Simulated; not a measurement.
# MnHO₂: magnetic order against temperature

MnHO₂ (space group Cm, No. 8), with a = 5.659 Å, b = 2.888 Å, c = 4.752 Å and β = 107.5°. Classical Heisenberg spins (720 of them), simulated by Monte Carlo with exchange couplings computed with LDA with a Hubbard term (U − J = 4.0 eV on Mn, a chosen value on which the result depends).

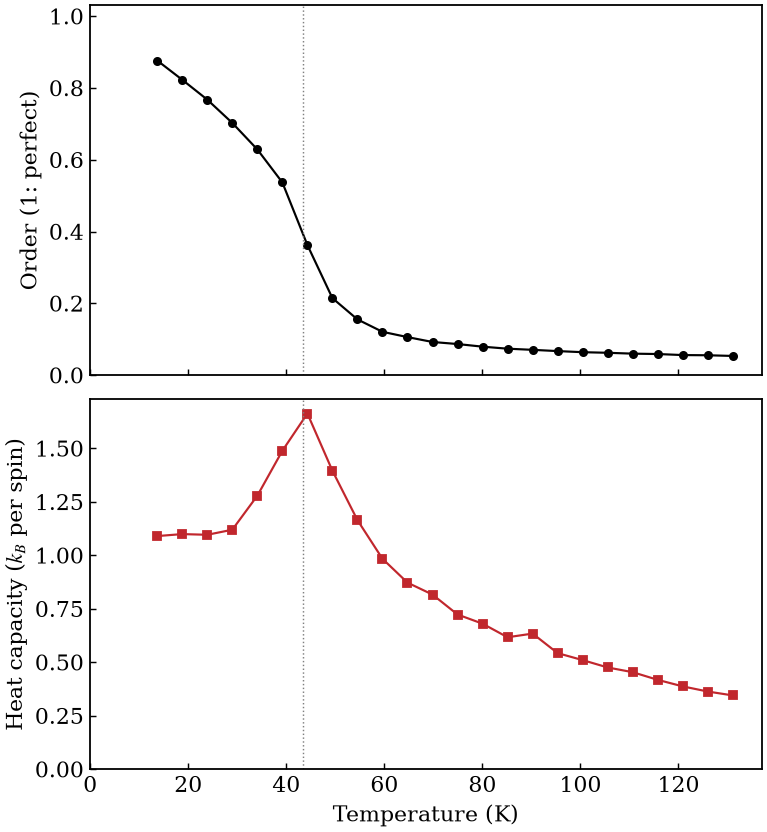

The heat capacity peaks near 43 K, where the antiferromagnetic order breaks down; the grid of temperatures makes this uncertain by some 5 K. Mean-field theory with the same couplings puts the transition at 113 K, about 160 % higher, because it leaves out the fluctuations of neighbouring spins. Couplings and temperature belong to the order that was computed; the real material may order differently. Above the peak a little order remains because the simulated piece of crystal is finite, and the scatter of the points is statistical. Towards low temperature the heat capacity tends to one k_B per spin, not to zero: the spins are classical vectors.

The run says nothing on whether this crystal structure is the stable one.

Cost of the run (SCF, exchange couplings and bands, from a saved state, LDA+U, spin-polarised, MnHO2, 8 atoms, k-mesh 10×5×6, cutoff 420 eV): 22 min of wall time on 2 threads of Arm Neoverse V2, shared host. The earlier runs whose files it reads are not counted.
